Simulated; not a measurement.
# SnS2 (P6_3mc): band gap by G0W0 on LDA

Aim: the quasiparticle gap of SnS2 (P6_3mc), starting from LDA.

Calculated with an electronic-structure code; LDA, then G0W0 on it, plane waves, PAW.

### Step 1. Starting point

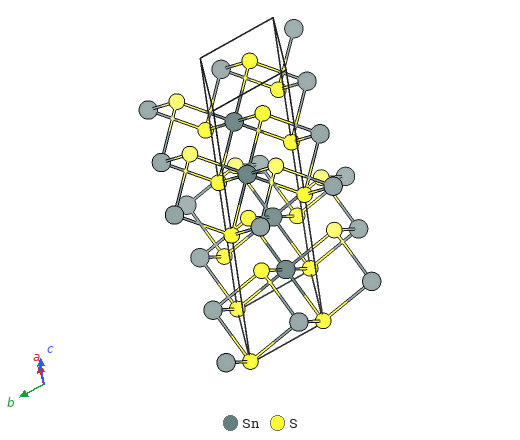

The cell as given, from a free direction (tin teal, sulfur yellow). 2×1×1 cells are drawn. Some periodic images of atoms are drawn too.

The cell and positions are those that the Materials Project relaxed with its own functionals (PBE, PBE+U or r2SCAN), kept fixed. This is not the form that SnS2 usually takes at ambient conditions.

The logs state that the PAW files were generated under PBE.

### Step 2. The LDA band structure

Levels along a band path and on the mesh show where this functional puts the band edges.

This step: DFT, LDA, plane waves, PAW; PAW set soft_1.

Contents of input.yaml:

```yaml
crystal:
  lattice:
    - [3.6758468805, 0.0, 0.0]
    - [-1.8379234402, 3.1833767789, 0.0]
    - [0.0, 0.0, 12.33894862]
  atoms:
    - { symbol: Sn, position: [0.33333333, 0.66666667, 0.62501007] }
    - { symbol: Sn, position: [0.66666667, 0.33333333, 0.12501007] }
    - { symbol: S, position: [0.66666667, 0.33333333, 0.74340412] }
    - { symbol: S, position: [0.33333333, 0.66666667, 0.24340412] }
    - { symbol: S, position: [0.0, 0.0, 0.00658781] }
    - { symbol: S, position: [0.0, 0.0, 0.50658781] }
kpoints:
  mp_grid: { grid: [12, 12, 2] }
  band_path:
    path:
      - [[0.0, 0.0, 0.0], [0.5, 0.0, 0.0], [0.33333333, 0.33333333, 0.0], [0.0, 0.0, 0.0], [0.0, 0.0, 0.5], [0.5, 0.0, 0.5], [0.33333333, 0.33333333, 0.5], [0.0, 0.0, 0.5]]
      - [[0.5, 0.0, 0.5], [0.5, 0.0, 0.0]]
      - [[0.33333333, 0.33333333, 0.5], [0.33333333, 0.33333333, 0.0]]
    npoints: 10
hamiltonian:
  xc: lda
  pseudopotentials: { kind: paw, paw: { folder: soft_1 }, xc_functional: pbe }
scf:
  occupations: { method: fermi_dirac, width: 0.02 }
  n_extra_bands: 6
output:
  eigenvalues: true
  write_density: true
  write_potential: true
  elf: true
  volumetric_format: npy
```

Launch:

```
$ dft run input.yaml --threads 4 --pin off --max-ram 138240MiB --backend cuda --events-out ev --progress --plain --runs-dir out --devices 1 --max-vram 26GiB
```

Numbers of over 12 decimals in the logs are rounded to 6 here.

Log:

```text
scf.n_extra_bands = 6 over 26 filled bands (N_el = 52.0): the run solves 32 bands
GPUs: using 1 of 1 available (devices: 1).
Engine: dft, x86_64-unknown-linux-gnu
Pseudopotentials: kind: paw
Pseudopotential: Sn, paw, valence charge 14, recommended cutoff 420 eV (normal), soft_1/Sn.paw
Pseudopotential: S, paw, valence charge 6, recommended cutoff 420 eV (normal), soft_1/S.paw
Functional definition: SPW92
  exchange = slater_x
  correlation = pw_c
device memory: the entry about to start is reckoned to put 3.1 GiB on a device that reports 46.6 GiB free (of which the cap on the GPU budget leaves the run 26.0 GiB)
GPU FFT provider: cuFFT
GPU libraries: cuBLAS 13.8.2, cuFFT 12.4.0, cuSOLVER 12.3.4
Crystal: 6 atoms, lattice volume = 144.386 Å³
Basis set: ecut = 420 eV, 2837 PW (Γ)
Bands: 32, of which v1, the nominal top of the filled ones, is band 26 counted from 1 (25 counted from 0)
Symmetry: 12 space group operations
Space group: P63mc (ITA 186), of the structure as read, at distance tolerance 5.2e-5 Å
k-points: 38 of 288
Non-local potential: Sn, projectors of the file, l = 0: 2, l = 1: 2, l = 2: 2, l = 3: 1
Non-local potential: S, projectors of the file, l = 0: 2, l = 1: 2, l = 2: 1
PAW form: soft (Blöchl's): semilocal exchange-correlation on the pseudo side does not see the compensation charge
PAW frozen core: Sn, regenerated for the run's functional, and the local potential with it (the file was generated under x = pbe(κ = 0.804, μ = 0.219515), c = pbe(β = 0.066725))
PAW frozen core: S, regenerated for the run's functional, and the local potential with it (the file was generated under x = pbe(κ = 0.804, μ = 0.219515), c = pbe(β = 0.066725))
PAW one-centre angular grid: Sn, 590 points (default); XC on 64 Gauss nodes
PAW one-centre angular grid: S, 110 points (default); XC on 64 Gauss nodes
Initial density: superposition of atomic densities (chi_scale 0.1, normalization cell, long waves kept (reshape's long-wave potential 0.10 eV rms))
Initial wavefunctions: pseudopotential atomic-orbital guess
GPU buffer pool allocated for 56250 grid points (all kernels)
GPU transforms: local potential and band sums: pruned to the plane-wave sphere, on 25×25×90
Functional: x = slater, c = lda
SCF iter   1: F=—  HF=-15240.146940 eV  |F-HF|=—  |Δ(HF+E_count)|=         —  Δρ=2.88e-2  dr2=1.63e0  ethr=3.10e-3  ⟨swp⟩=8.6  Hψ=6398  notcnv=0
preconditioner: auto → Resta (q_TF=auto, 2.301 Å⁻¹)  ε∞=3.1  [insulator: Δε(μ)=1.400 eV  Ē_g=15.509 eV  σ=0.020 eV  W_gap=1.00  n_scr=38 (ndim 8)  ℏωp=22.3 eV  f_vac=0.025  D(μ)=0.00/eV (n_scr^D=0)  ε∞_Penn≈3.1]
SCF iter   2: F=—  HF=-15239.708858 eV  |F-HF|=—  |Δ(HF+E_count)|=   4.38e-1  Δρ=1.46e-2  dr2=3.23e-1  ethr=3.10e-3  ⟨swp⟩=2.6  Hψ=1731  notcnv=0  defer=76
SCF iter   3: F=—  HF=-15239.636729 eV  |F-HF|=—  |Δ(HF+E_count)|=   7.21e-2  Δρ=3.03e-3  dr2=1.25e-2  ethr=6.21e-4  ⟨swp⟩=3.0  Hψ=1873  notcnv=0  defer=76
SCF iter   4: F=—  HF=-15239.636073 eV  |F-HF|=—  |Δ(HF+E_count)|=   6.56e-4  Δρ=1.10e-3  dr2=3.14e-3  ethr=2.41e-5  ⟨swp⟩=3.3  Hψ=2678  notcnv=0  defer=76
SCF iter   5: F=—  HF=-15239.634855 eV  |F-HF|=—  |Δ(HF+E_count)|=   1.22e-3  Δρ=3.83e-4  dr2=5.00e-4  ethr=6.03e-6  ⟨swp⟩=2.3  Hψ=2131  notcnv=0  defer=76
SCF iter   6: F=—  HF=-15239.634788 eV  |F-HF|=—  |Δ(HF+E_count)|=   6.70e-5  Δρ=2.45e-4  dr2=2.09e-4  ethr=9.62e-7  ⟨swp⟩=3.2  Hψ=2138  notcnv=0  defer=76
SCF iter   7: F=—  HF=-15239.634760 eV  |F-HF|=—  |Δ(HF+E_count)|=   2.77e-5  Δρ=1.26e-4  dr2=5.03e-5  ethr=4.03e-7  ⟨swp⟩=2.1  Hψ=1384  notcnv=0  defer=76
SCF iter   8: F=—  HF=-15239.634790 eV  |F-HF|=—  |Δ(HF+E_count)|=   2.92e-5  Δρ=2.09e-5  dr2=1.35e-6  ethr=9.68e-8  ⟨swp⟩=2.0  Hψ=1651  notcnv=0  defer=76
SCF iter   9: F=-15239.634789 eV  HF=-15239.634789 eV  |F-HF|=4.01e-8  |Δ(HF+E_count)|=   3.27e-7  Δρ=3.20e-6  dr2=5.04e-8  ethr=1.92e-10  ⟨swp⟩=10.3  Hψ=5115  notcnv=0
SCF 1 converged in 9 iterations: F = -15239.634789 eV  dr2 = 5.04e-8
  greatest PAW one-centre occupation: 0.994 electrons in one spin orbital (limit 2), on the Sn atom at site 1 (counted from 0), in its partial waves of l = 2
device memory: the entry about to start is reckoned to put 4.7 GiB on a device that reports 46.8 GiB free (of which the cap on the GPU budget leaves the run 26.0 GiB)
NSCF: frozen V_eff on 93 k-points, pencils in batches of 32, up to order 144
SCF converged after 9 iterations
Free energy (F): -15239.634789 eV
Harris-Foulkes:  -15239.634789 eV  (|F-HF|=4.01e-8)
Internal energy: -15239.634789 eV  (E = F + TS)
E sigma→0 (E₀):  -15239.634789 eV
Fermi energy:    6.033849 eV
--- Per-component energies (eV) ---
  E_band       = -286.979615
  E_kinetic    = 760.898124
  E_local      = -3855.833756  (includes V_loc(G=0)·N_el)
  E_nonlocal   = 442.182668
  E_hartree    = 1777.530163
  E_xc         = -600.120484
  E_vxc        = -490.996348  (∫ρ·V_xc dr)
  E_paw        = -10762.741368  (= ΣΔE_a)
  E_vpaw       = -698.301045  (= ΣTr[D̂ρ^β])
  E_aug_tail   = 0.000556  (compensation charges beyond the density's cutoff)
  E_ewald      = -3003.013266
  E_core_change = 1.462573  (= ΣΔE_core)
  E_smearing   = -0.000000  (= −TS)
  E_closure    = 0.000000  (closes the sum)
  Σ components = -15239.634789   (vs F -15239.634789, Δ=0.00e0)
--- Band table (eV; the first three rows and the last of 38) ---
  k-point 0: bands = [... 22 lower, 5.1869, 5.2620, 5.2620, 5.3460, 7.1614, 8.1812, 8.9061, 8.9873, ... 2 higher]
  k-point 1: bands = [... 22 lower, 5.2272, 5.2272, 5.2272, 5.2272, 7.7694, 7.7694, 8.9459, 8.9459, ... 2 higher]
  k-point 2: bands = [... 22 lower, 4.9476, 5.2549, 5.3450, 5.3504, 7.6276, 8.3052, 9.3246, 9.3955, ... 2 higher]
  k-point 37: bands = [... 22 lower, 4.7209, 4.7209, 4.7226, 4.7226, 7.9292, 7.9292, 11.4093, 11.4093, ... 2 higher]
```

It took 4.4 s on 1 × NVIDIA H100 80GB HBM3 (shared by 3 runs) with 4 threads of AMD EPYC 7R13 (Zen 3), shared host; peak memory 0.96 GiB; 5.5 s of CPU time.

In the SCF lines HF is the Harris–Foulkes energy and dr2 the Hartree energy of the density residual, in eV; the loop may stop once dr2 is under the threshold and the program's other checks hold. Hψ counts applications of the Hamiltonian.

Numbers from this step:

```yaml
filled_bands: 26
gap: 1.214 eV
valence_top_at: k = (0.133, 0.133, 0.000)
conduction_bottom_at: M
least_direct_gap: 1.438 eV
```

Over mesh and path the gap is 1.214 eV, from k = (0.133, 0.133, 0.000) to k = (0.500, 0.000, 0.000). The least direct gap found is 1.438 eV, at k = (0.500, 0.000, 0.000). On the 12×12×2 mesh alone the same run gives 1.229 eV, so that mesh misses an edge of LDA: 1.229 − 1.214 = +0.015 eV.

Electronic bands along the path, in eV, zero at the top of the highest nominally filled band:

```csv
point,band 23,band 24,band 25,band 26,band 27,band 28,band 29,band 30
Γ,-0.23,-0.15,-0.15,-0.07,1.75,2.77,3.49,3.57
M,-0.73,-0.43,-0.31,-0.22,1.21,1.52,4.39,4.67
K,-1.05,-0.73,-0.73,-0.33,2.59,2.59,5.45,5.87
Γ,-0.23,-0.15,-0.15,-0.07,1.75,2.77,3.49,3.57
A,-0.19,-0.19,-0.19,-0.19,2.36,2.36,3.53,3.53
L,-0.61,-0.61,-0.33,-0.33,1.44,1.44,4.48,4.48
H,-0.69,-0.69,-0.69,-0.69,2.52,2.52,6.00,6.00
A,-0.19,-0.19,-0.19,-0.19,2.36,2.36,3.53,3.53
jump to L,-0.61,-0.61,-0.33,-0.33,1.44,1.44,4.48,4.48
M,-0.73,-0.43,-0.31,-0.22,1.21,1.52,4.39,4.67
jump to H,-0.69,-0.69,-0.69,-0.69,2.52,2.52,6.00,6.00
K,-1.05,-0.73,-0.73,-0.33,2.59,2.59,5.45,5.87
```

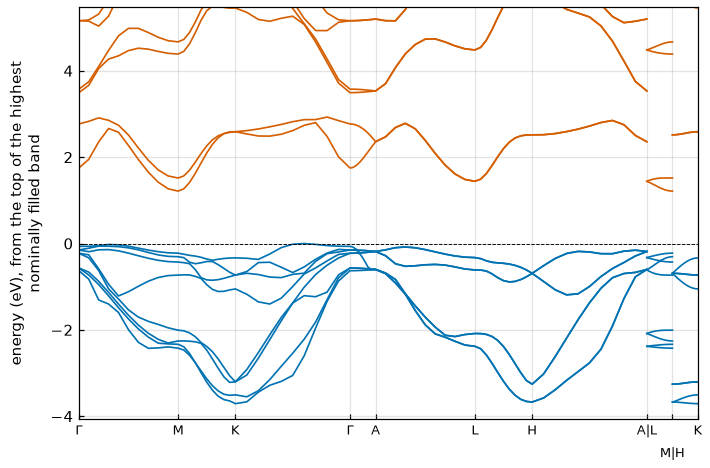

Electronic bands along the path; lines of filled and empty bands in two colours.

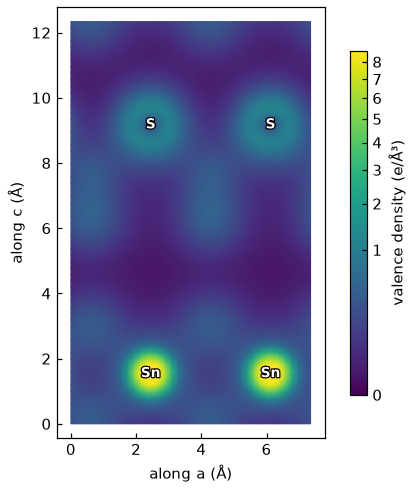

Valence density in the ac plane at fractional y = 0.333, with atoms of Sn and S within 0.2 Å of it. It is the smooth field of the valence electrons, not physical close to the nuclei. The colour scale is stretched toward low values.

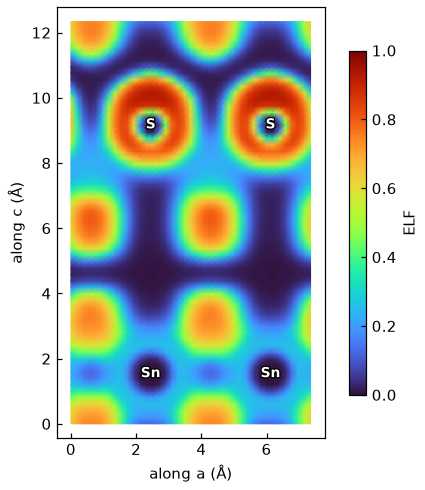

ELF in the ac plane at fractional y = 0.333, with atoms of Sn and S within 0.2 Å of it. It is the smooth field of the valence electrons, not physical close to the nuclei.

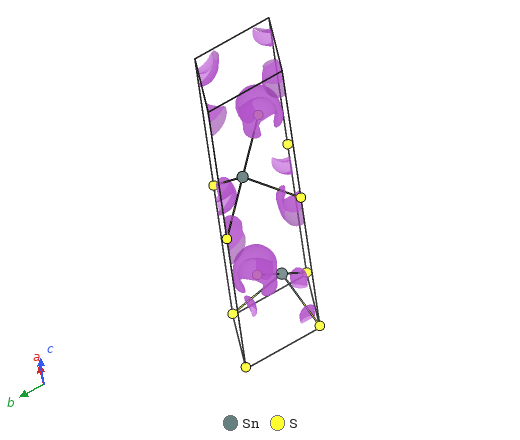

Surface of ELF = 0.85. Bonds to atoms that aren't drawn are left out.

(Part 1 of 3 ends here.)

[Paths, hosts, dates, memory and timing lines, banners, echoed tables and standing remarks are left out of the program output.]

[Logs are printed without paths, hosts, clocks, repeated set-up lines and the standing remarks that a program may print on its own settings, such as how far it seeks lower states.]

[Runs of the session that timed out or met a known fault of the program may be left out.]

[Cells called generated may have been cut or substituted from an entry of the Crystallography Open Database or the Materials Project.]

[Hosts, paths, dates, database ids (printed as entryN), source tags and the programs' standing remarks are cut or masked in the printed files.]

[Where an RPA ε∞ is given, it is that of the G0W0 mesh and is not shown converged in it. Names of k-points follow the symmetry that the program found, which can be lower than the space group named. Band edges on a path are those of the sampled points; other points can move an edge, and change direct to indirect where valleys lie close.]

[Hybrid gaps are those of their k-mesh and are not shown converged in it.]
